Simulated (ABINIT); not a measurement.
# K2Te (Fm-3m): Bethe-Salpeter spectra with ABINIT

Aim: the absorption spectrum of K2Te (Fm-3m) with electron-hole interaction, and what each part of the kernel does.

Program: ABINIT 10.8.3. Level of theory: LDA and many-body steps on it, plane waves. Results are calculated unless marked as measured.

The database entry behind the starting cell differs from later determinations by our own check (0.1 to 0.3 % short, probably kX units), so it need not match the best structure at ambient conditions.

## Step 1: Starting point

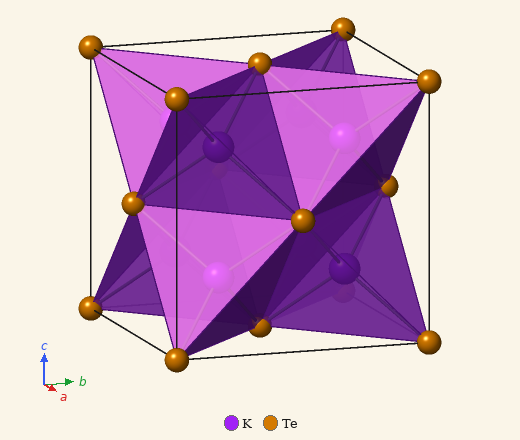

The starting structure, seen slightly off an axis (potassium purple, tellurium orange). This picture shows the conventional cell, with its axes. Some periodic images of atoms are drawn too.

The cell and positions come from the Crystallography Open Database and are kept as given unless a step says otherwise. Spin-orbit coupling is left out unless a step names it.

## Step 2: Empty states on the mesh, 2×2×2 mesh, 91 bands

This step: ABINIT 10.8.3; DFT, LDA, plane waves, norm-conserving pseudopotentials.

The sums over transitions need many empty states on a uniform mesh; this step solves for them.

The input, run.abi:

```
acell 3*1.0 Angstrom
rprim 
  -0.000000000000 4.076000000000 4.076000000000
  4.076000000000 -0.000000000000 4.076000000000
  4.076000000000 4.076000000000 -0.000000000000
ntypat 2
znucl 19 52
natom 3
typat 1 1 2
xred 
  0.250000000000 0.250000000000 0.250000000000
  0.750000000000 0.750000000000 0.750000000000
  0.000000000000 0.000000000000 0.000000000000
pp_dirpath "pseudos"
pseudos "K.upf, Te.upf"
ecut 34
ngkpt 2 2 2
nshiftk 1
shiftk 0 0 0
kptopt 1
chksymbreak 0
iscf -2
irdden 1
istwfk *1
nband 91
nbdbuf 8
tolwfr 1e-09
nstep 60
prtvol 0
indata_prefix "in"
outdata_prefix "out"
tmpdata_prefix "tmp"
```

Started as:

```sh
> OMP_NUM_THREADS=1 mpirun -n 4 abinit run.abi > log
```

Numbers of over 12 decimals in the logs are rounded to 6 here.

Log:

```text
.Version 10.8.3 of ABINIT. v10.8.2 released Aug 2026.

 Symmetries : space group Fm -3 m (#225); Bravais cF (face-center cubic)
[... echo of the input left out ...]
== DATASET  1 ==================================================================
-   mpi_nproc: 4, omp_nthreads: 1 (-1 if OMP is not activated)
-    --> not optimal distribution: autoparal keyword recommended in input file <--

--- !DatasetInfo
iteration_state: {dtset: 1, }
dimensions: {natom: 3, nkpt: 3, mband: 91, nsppol: 1, nspinor: 1, nspden: 1, mpw: 8694, }
cutoff_energies: {ecut:  34.0, pawecutdg:  -1.0, }
[...]
1.04468    1.04468    1.04468    1.11165    1.11165    1.11165    1.12639    1.12639
   1.15578    1.20626    1.25310    1.25310    1.25310    1.29392    1.29392    1.29392
   1.31120    1.31120    1.40029
 prteigrs : prtvol=0 or 1, do not print more k-points.

== END DATASET(S) ==============================================================
================================================================================

 -outvars: echo values of variables after computation  --------
            nband          91
             nkpt           3
          spgroup         225
 [... the other variables as echoed above ...]

 Calculation completed.
```

Elapsed: 22 s, on 4 MPI ranks of Intel Xeon 6975P-C (Granite Rapids), shared host; peak memory 0.4 GiB; 87 s of CPU time.

This step gave:

```
gap                                                           : 1.961 eV
k of the valence top                                          : 0.5, 0, 0
k of the conduction bottom                                    : 0, 0, 0
least direct gap                                              : 2.020 eV
k points computed                                             : 3
lowest point of the top converged band, above the valence top : 31.90 eV
```

On this mesh the gap is 1.961 eV.

The density comes from a self-consistent run that is not shown.

## Step 3: Screening, 2×2×2 mesh, 83 bands, screening to 98 eV

The RPA dielectric matrix is built and inverted for each q.

This step: RPA screening on LDA, plane waves, norm-conserving pseudopotentials.

Changes to run.abi since step 2:

```diff
@@ -21,10 +21,11 @@
 chksymbreak 0
-iscf -2
-irdden 1
 istwfk *1
-nband 91
-nbdbuf 8
-tolwfr 1e-09
-nstep 60
-prtvol 0
+occopt 1
+irdwfk 1
+optdriver 3
+nband 83
+ecuteps 3.6
+inclvkb 2
+awtr 1
+symchi 1
 indata_prefix "in"
```

Log:

```text
.Version 10.8.3 of ABINIT. v10.8.2 released Aug 2026.

 Symmetries : space group Fm -3 m (#225); Bravais cF (face-center cubic)
[... echo of the input left out ...]
== DATASET  1 ==================================================================
-   mpi_nproc: 4, omp_nthreads: 1 (-1 if OMP is not activated)

--- !DatasetInfo
iteration_state: {dtset: 1, }
dimensions: {natom: 3, nkpt: 3, mband: 83, nsppol: 1, nspinor: 1, nspden: 1, mpw: 8694, }
cutoff_energies: {ecut:  34.0, pawecutdg:  -1.0, }
[...]
--------------------------------------------------------------------------------
[... chi0 elements left out ...]
 For q-point:  0.000010 0.000020 0.000030
  dielectric constant =   5.1627
  dielectric constant without local fields =   6.3793

  Average fulfillment of the sum rule on Im[epsilon] for q-point    1 :     48.86  [%]
[... wings left out ...]
  q-point number  2        q = ( 0.500000, 0.000000, 0.000000) [r.l.u.]
--------------------------------------------------------------------------------
[... chi0 elements left out ...]
  Average fulfillment of the sum rule on Im[epsilon] for q-point    2 :     55.28  [%]

 [... 1 further q-points ...]
```

The job ended after 12 s (4 MPI ranks; peak memory 1 GiB; 47 s of CPU time).

Numbers from this step:

```
ε∞ with local fields, on this mesh, along the program's q direction : 5.163
the same without local fields                                       : 6.379
plasma frequency                                                    : 18.61 eV
plane waves in the screening matrix                                 : 307
```

Local fields lower ε∞ by 19 %. On a Γ-centred mesh this coarse the value itself is usually too large, while a short band sum pulls it down.

## Step 4: Self-energy, 2×2×2 mesh, 83 bands, screening to 98 eV

The self-energy is evaluated for the states that the input lists, and the levels follow from it, in one-shot runs by the linearised quasiparticle equation.

This step: G0W0 on LDA, plane waves, norm-conserving pseudopotentials.

Changes to run.abi since step 3:

```diff
@@ -24,8 +24,17 @@
 irdwfk 1
-optdriver 3
+optdriver 4
 nband 83
+gwcalctyp 0
+ecutsigx 34
+symsigma 1
+nkptgw 2
+kptgw 
+  0.5000000000 0.0000000000 0.0000000000
+  0.0000000000 0.0000000000 0.0000000000
+bdgw 
+  16 19
+  15 20
 ecuteps 3.6
-inclvkb 2
-awtr 1
-symchi 1
+irdscr 1
+ppmodel 1
 indata_prefix "in"
```

Log:

```text
.Version 10.8.3 of ABINIT. v10.8.2 released Aug 2026.

 Symmetries : space group Fm -3 m (#225); Bravais cF (face-center cubic)
[... echo of the input left out ...]
== DATASET  1 ==================================================================
-   mpi_nproc: 4, omp_nthreads: 1 (-1 if OMP is not activated)

--- !DatasetInfo
iteration_state: {dtset: 1, }
dimensions: {natom: 3, nkpt: 3, mband: 83, nsppol: 1, nspinor: 1, nspden: 1, mpw: 8694, }
cutoff_energies: {ecut:  34.0, pawecutdg:  -1.0, }
[...]
Band     E0 <VxcDFT>   SigX SigC(E0)      Z dSigC/dE  Sig(E)    E-E0       E
[...]
19   5.695  -8.387  -3.512  -2.943   0.816  -0.226  -6.811   1.576   7.272
       20   5.695  -8.387  -3.512  -2.943   0.816  -0.226  -6.811   1.576   7.272

== END DATASET(S) ==============================================================
================================================================================

 -outvars: echo values of variables after computation  --------
           etotal      0.0000000000E+00
            nband          83
             nkpt           3
          spgroup         225
 [... the other variables as echoed above ...]

 Calculation completed.
```

The job ended after 7.7 s (4 MPI ranks; peak memory 1.1 GiB).

This step gave:

* G0W0 gap on the points computed: 3.490 eV
* starting gap on the mesh: 1.961 eV
* k of the valence top: 0.5, 0, 0
* k of the conduction bottom: 0, 0, 0
* least direct G0W0 gap on the computed points: 3.531 eV

The gap on the mesh goes from 1.96 eV to 3.49 eV, a correction of +1.53 eV.

The gap opens by 1.529 eV; the next steps shift the empty bands rigidly by 1.529 eV.

## Step 5: Excitons

Optical absorption needs the electron-hole interaction, solved here in a basis of vertical transitions on the mesh.

This step: Bethe-Salpeter equation on LDA with a scissors shift, plane waves, norm-conserving pseudopotentials.

Changes to run.abi since step 4:

```diff
@@ -24,17 +24,17 @@
 irdwfk 1
-optdriver 4
-nband 83
-gwcalctyp 0
-ecutsigx 34
-symsigma 1
-nkptgw 2
-kptgw 
-  0.5000000000 0.0000000000 0.0000000000
-  0.0000000000 0.0000000000 0.0000000000
-bdgw 
-  16 19
-  15 20
+optdriver 99
+bs_calctype 1
+mbpt_sciss 1.529 eV
+bs_loband 15
+nband 26
+bs_exchange_term 1
+bs_coulomb_term 11
+bs_coupling 0
+bs_algorithm 1
+bs_freq_mesh 0 10 0.1 eV
+zcut 0.15 eV
 ecuteps 3.6
+ecutwfn 17
+inclvkb 2
 irdscr 1
-ppmodel 1
 indata_prefix "in"
```

Log:

```text
.Version 10.8.3 of ABINIT. v10.8.2 released Aug 2026.

 Symmetries : space group Fm -3 m (#225); Bravais cF (face-center cubic)
[... echo of the input left out ...]
== DATASET  1 ==================================================================
-   mpi_nproc: 4, omp_nthreads: 1 (-1 if OMP is not activated)

--- !DatasetInfo
iteration_state: {dtset: 1, }
dimensions: {natom: 3, nkpt: 3, mband: 26, nsppol: 1, nspinor: 1, nspden: 1, mpw: 3119, }
cutoff_energies: {ecut:  17.0, pawecutdg:  -1.0, }
electrons: {nelect:   3.40000000E+01, charge:   0.00000000E+00, occopt:   1.00000000E+00, tsmear:   1.00000000E-02, }

 Exciton: Calculation of dielectric properties by solving the Bethe-Salpeter equation
 in frequency domain and reciprocal space on a transitions basis set.
 Based on a program developed by L. Reining, V. Olevano, F. Sottile,
 S. Albrecht, and G. Onida. Incorporated in ABINIT by M. Giantomassi.

.Using double precision arithmetic ; gwpc =  8

[... cell and pseudopotentials left out ...]
--------------------------------------------------------------------------------

 ==== K-mesh for the wavefunctions ====
 Number of points in the irreducible wedge :     3
[... list of points left out ...]
 Together with 48 symmetry operations and time-reversal symmetry
 yields     8 points in the full Brillouin Zone.

 ==== Q-mesh for the screening function ====
 Number of points in the irreducible wedge :     3
[... list of points left out ...]
 Together with 48 symmetry operations and time-reversal symmetry
 yields     8 points in the full Brillouin Zone.

 vcoul_init : cutoff-mode = AUXILIARY_FUNCTION
 q-points for optical limit:   1
     1)      0.000010    0.000020    0.000030
 setmesh: FFT mesh size selected  =    30x   30x   30
          total number of points  =        27000

 ==== Fundamental parameters for the solution of the Bethe-Salpeter equation: ====
 Algorithm: Direct diagonalization.
 Dimension of the v, W matrices,  npweps  = 307
 Cutoff for the wavefunctions,    npwwfn  = 3119
 Number of k-points in the IBZ,   nkibz   = 3
 Highest empty band included,     nband   = 26
 === Spin UP ===
 Number of resonant transitions          216
 Lowest occupied state                   15
 Highest occupied state                  17
 Lowest unoccupied state                 18
 Highest unoccupied state                26
 Minimum frequency [eV]           Emin    =   0.00
 Maximum frequency [eV]           Emax    =  10.00
 Frequency step [eV]              dE      =   0.10
 Lorentzian broadening [eV]       eta     =   0.15
 RPA L0 with KS energies and KS wavefunctions
 Scissors operator energy [eV] =          1.53
 Local fields effects (v term) included
 Excitonic effects (W term) included
 Full W_GG' included
 W is read from an external SCR file
 Resonant-only calculation (Hermitian case)

 Calculating epsilon_Macro(q-->0,w), along the following directions:
 q = (  1.415541  0.000000  0.000000) [r.l.u.]
 q = (  0.000000  1.415541  0.000000) [r.l.u.]
 q = (  0.000000  0.000000  1.415541) [r.l.u.]
 q = (  0.000000  1.225895  1.225895) [r.l.u.]
 q = (  1.225895  0.000000  1.225895) [r.l.u.]
 q = (  1.225895  1.225895  0.000000) [r.l.u.]
 Number of electrons calculated from density =   33.8849; Expected =   34.0000
 average of density, n =  0.037075
 r_s =    1.8604
 omega_plasma =   18.5735 [eV]

. Writing resonant excitonic Hamiltonian on file out_BSR; file size=   0.00 [Gb].
 Direct diagonalization of the resonant excitonic Hamiltonian, Matrix size= 216
. Using LAPACK sequential version.
 Excitonic eigenvalues in eV up to n=   32
   2.87849   2.88203   2.88204   3.81861   3.89249   3.89250   3.94530   3.94531
   3.97942   4.57863   4.57890   4.58907   4.61715   4.65530   4.65540   4.68995
   4.71370   4.78083   4.81692   4.81699   5.07744   5.07794   5.08256   5.12003
   5.12035   5.12041   5.24807   5.25917   5.31573   5.31592   5.32200   5.39389

 First excitonic eigenvalue=    2.88 [eV]
 Last  excitonic eigenvalue=    9.16 [eV]

 GW  direct gap       3.55  0.00 [eV]
 EXC direct gap       2.88  0.00 [eV]
 EXC binding energy   0.67  0.00 [eV]

 Excitonic eigenvalues up to the GW energy gap [eV]
  1 (  2.88  0.00)
  2 (  2.88  0.00)
  3 (  2.88  0.00)

 Macroscopic dielectric function:
 omega [eV] <KS_RPA_nlf>  <GW_RPA_nlf>  <BSE>
   0.0000   5.9049   0.0000   4.2911   0.0000   4.9341   0.0000
   0.1000   5.9114   0.0197   4.2927   0.0046   4.9371   0.0090
   0.2000   5.9308   0.0399   4.2973   0.0093   4.9461   0.0182
   0.3000   5.9638   0.0610   4.3050   0.0140   4.9611   0.0275
   0.4000   6.0110   0.0837   4.3158   0.0188   4.9825   0.0372
   0.5000   6.0736   0.1087   4.3299   0.0238   5.0104   0.0474
   0.6000   6.1534   0.1367   4.3474   0.0289   5.0452   0.0583
   0.7000   6.2525   0.1690   4.3683   0.0343   5.0874   0.0699
   0.8000   6.3740   0.2071   4.3928   0.0399   5.1376   0.0825
   0.9000   6.5221   0.2532   4.4212   0.0459   5.1965   0.0964

 Writing KS-RPA macroscopic dielectric function without local fields to file: out_RPA_NLF_MDF
 Writing GW-RPA macroscopic dielectric function without local fields to file: out_GW_NLF_MDF
 Writing EXC Macroscopic dielectric function to file: out_EXC_MDF

== END DATASET(S) ==============================================================
================================================================================

 -outvars: echo values of variables after computation  --------
           etotal      0.0000000000E+00
            nband          26
             nkpt           3
          spgroup         225
 [... the other variables as echoed above ...]

 Calculation completed.
```

Elapsed: 6 s, on 4 MPI ranks; peak memory 0.46 GiB.

This step gave:

```
direct gap of the transition levels                            : 3.549 eV
transitions in the window                                      : 216
first strong exciton (over a fiftieth of the strongest listed) : 2.878 eV
lowest state                                                   : 2.878 eV
binding of the lowest state below the direct gap               : 0.6700 eV
Coulomb term of one mesh cell                                  : 0.7712 eV
```

The binding is 0.87 times the screened Coulomb term of one mesh cell (0.77 eV), so it is not shown settled.

The lowest state lies at 2.878 eV, 0.670 eV under the direct gap.

Lines within 3 meV are set at the lowest of them, and the highest group, which the list may cut short, is left out; lines within 3 meV are set at the lowest of them, and the highest group, which the list may cut short, is left out. Exciton lines, with heights relative to the strongest:

```tsv
position (eV)	lines merged	oscillator strength, relative
2.878	1	52
2.882	2	100
3.819	1	0.0
3.893	2	3.8
3.945	2	9.4
3.979	1	6.3
4.579	2	15
4.589	1	0.0
4.617	1	20
```

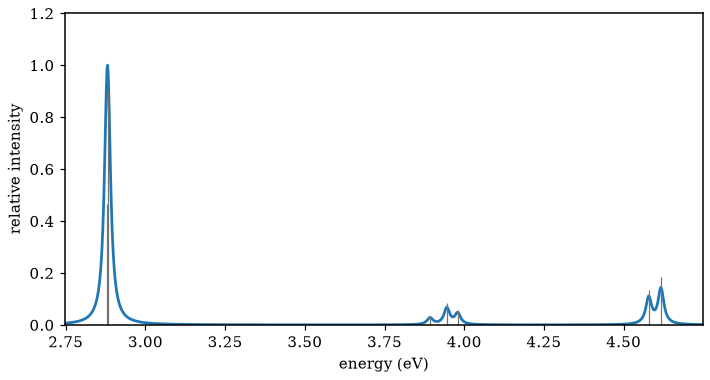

The exciton spectrum, broadened with Lorentzians of width 0.022 eV; bars mark the lines.

The ε₂ has structure finer than the step of the table below, so its rows give means over 0.5 eV, whole bins alone (the curve runs from 0 to 10 eV). Peaks (eV: height): BSE 2.90: 18.2, 4.80: 8.95, 5.60: 5.63, 7.50: 5.35; no electron-hole interaction 3.50: 12.4, 5.30: 15.0, 6.40: 7.04, 8.10: 6.13; Kohn-Sham, no shift 2.00: 13.4, 3.80: 15.2, 4.90: 6.83, 6.60: 5.90.

Mean over the three Cartesian directions of q; broadening 0.15 eV; transition window only. Limits: finite bands, cutoff and mesh; exchange with frozen shells missing; no spin-orbit coupling; coarse k mesh; exciton not shown settled in the k mesh. ε₂ against photon energy; means over each step:

```tsv
photon energy (eV)	BSE	no electron-hole interaction	Kohn-Sham, no shift
0.5	0.0482	0.0240	0.113
1.0	0.114	0.0529	0.332
1.5	0.241	0.0948	1.43
2.0	0.615	0.171	8.31
2.5	3.77	0.358	2.20
3.0	10.3	1.30	2.92
3.5	1.81	8.23	5.50
4.0	2.42	2.42	9.89
4.5	5.05	2.90	4.26
5.0	6.93	4.93	4.18
5.5	4.41	10.2	1.30
6.0	1.99	4.39	1.17
6.5	0.781	4.38	4.44
7.0	1.25	1.33	3.12
7.5	4.47	1.13	1.24
8.0	2.40	4.34	1.46
8.5	2.29	3.22	0.424
9.0	2.81	1.31	0.134
9.5	0.725	1.46	0.0788
```

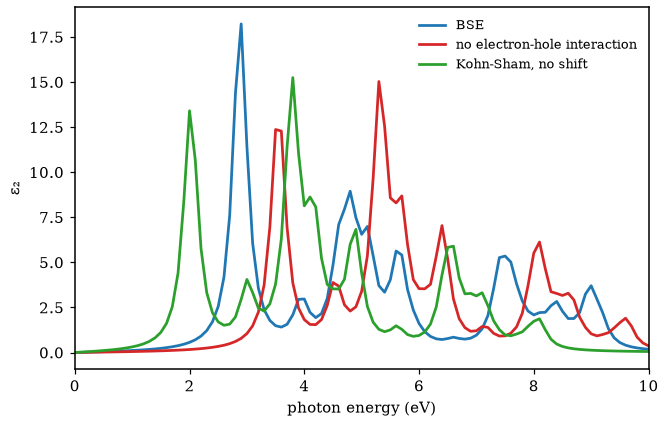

ε₂ against photon energy.

## Step 6: Triplet (no exchange term)

Changes to run.abi since step 5:

```diff
@@ -28,4 +28,4 @@
 bs_loband 15
-nband 26
-bs_exchange_term 1
+nband 21
+bs_exchange_term 0
 bs_coulomb_term 11
@@ -33,3 +33,3 @@
 bs_algorithm 1
-bs_freq_mesh 0 10 0.1 eV
+bs_freq_mesh 0 8 0.05 eV
 zcut 0.15 eV
```

Log:

```text
.Version 10.8.3 of ABINIT. v10.8.2 released Aug 2026.

 Symmetries : space group Fm -3 m (#225); Bravais cF (face-center cubic)
[... echo of the input left out ...]
== DATASET  1 ==================================================================
-   mpi_nproc: 4, omp_nthreads: 1 (-1 if OMP is not activated)

--- !DatasetInfo
iteration_state: {dtset: 1, }
dimensions: {natom: 3, nkpt: 3, mband: 21, nsppol: 1, nspinor: 1, nspden: 1, mpw: 3119, }
cutoff_energies: {ecut:  17.0, pawecutdg:  -1.0, }
electrons: {nelect:   3.40000000E+01, charge:   0.00000000E+00, occopt:   1.00000000E+00, tsmear:   1.00000000E-02, }

 Exciton: Calculation of dielectric properties by solving the Bethe-Salpeter equation
 in frequency domain and reciprocal space on a transitions basis set.
 Based on a program developed by L. Reining, V. Olevano, F. Sottile,
 S. Albrecht, and G. Onida. Incorporated in ABINIT by M. Giantomassi.

.Using double precision arithmetic ; gwpc =  8

[... cell and pseudopotentials left out ...]
--------------------------------------------------------------------------------

 ==== K-mesh for the wavefunctions ====
 Number of points in the irreducible wedge :     3
[... list of points left out ...]
 Together with 48 symmetry operations and time-reversal symmetry
 yields     8 points in the full Brillouin Zone.

 ==== Q-mesh for the screening function ====
 Number of points in the irreducible wedge :     3
[... list of points left out ...]
 Together with 48 symmetry operations and time-reversal symmetry
 yields     8 points in the full Brillouin Zone.

 vcoul_init : cutoff-mode = AUXILIARY_FUNCTION
 q-points for optical limit:   1
     1)      0.000010    0.000020    0.000030
 setmesh: FFT mesh size selected  =    30x   30x   30
[...]
q = (  1.225895  1.225895  0.000000) [r.l.u.]
 Number of electrons calculated from density =   33.8849; Expected =   34.0000
 average of density, n =  0.037075
 r_s =    1.8604
 omega_plasma =   18.5735 [eV]

. Writing resonant excitonic Hamiltonian on file out_BSR; file size=   0.00 [Gb].
 Direct diagonalization of the resonant excitonic Hamiltonian, Matrix size= 96
. Using LAPACK sequential version.
 Excitonic eigenvalues in eV up to n=   32
   2.80164   2.80778   2.80795   3.79062   3.80459   3.80512   3.87275   3.91045
   3.91047   4.49898   4.50610   4.51480   4.56286   4.58005   4.58163   4.62647
   4.63126   4.69601   4.71618   4.73516   4.96738   4.99875   5.00051   5.06023
   5.06213   5.11222   5.22336   5.23419   5.31337   5.32380   5.34242   5.35366

 First excitonic eigenvalue=    2.80 [eV]
 Last  excitonic eigenvalue=    7.92 [eV]

 GW  direct gap       3.55  0.00 [eV]
 EXC direct gap       2.80  0.00 [eV]
 EXC binding energy   0.75  0.00 [eV]

 Excitonic eigenvalues up to the GW energy gap [eV]
  1 (  2.80  0.00)
  2 (  2.81  0.00)
  3 (  2.81  0.00)

 Macroscopic dielectric function:
 omega [eV] <KS_RPA_nlf>  <GW_RPA_nlf>  <BSE>
   0.0000   5.3966   0.0000   3.8747   0.0000   4.8839   0.0000
   0.0500   5.3982   0.0097   3.8751   0.0022   4.8848   0.0055
   0.1000   5.4030   0.0194   3.8762   0.0044   4.8876   0.0110
[...]
0.4000   5.5010   0.0824   3.8985   0.0181   4.9431   0.0456
   0.4500   5.5298   0.0944   3.9049   0.0205   4.9591   0.0518

 Writing KS-RPA macroscopic dielectric function without local fields to file: out_RPA_NLF_MDF
 Writing GW-RPA macroscopic dielectric function without local fields to file: out_GW_NLF_MDF
 Writing EXC Macroscopic dielectric function to file: out_EXC_MDF

== END DATASET(S) ==============================================================
================================================================================

 -outvars: echo values of variables after computation  --------
           etotal      0.0000000000E+00
            nband          21
             nkpt           3
          spgroup         225
 [... the other variables as echoed above ...]

 Calculation completed.
```

Run time: 4.1 s. Hardware: 4 MPI ranks; peak memory 0.42 GiB; 16 s of CPU time.

The lowest triplet lies at 2.802 eV; without spin-orbit coupling triplets are dark, so no spectrum is read.

(Continued in part 2 of 3.)

[Paths, hosts, dates, memory and timing lines, banners, echoed tables and standing remarks are left out of the program output.]

[Logs are printed without paths, hosts, clocks, repeated set-up lines and the standing remarks that a program may print on its own settings, such as how far it seeks lower states.]

[Runs of the session that timed out or met a known fault of the program may be left out.]

[Hosts, paths, dates, database ids (printed as entryN), source tags and the programs' standing remarks are cut or masked in the printed files.]

[G0W0 gaps are taken among the corrected bands and points alone; a level outside them can change the order at an edge.]

[Where the unnamed code stands beside ABINIT at settings called matched, ABINIT's density can come from a denser mesh and the files from another edition; pairs whose starting gaps differed by over 0.03 eV were left out, so agreement reads better than it is.]
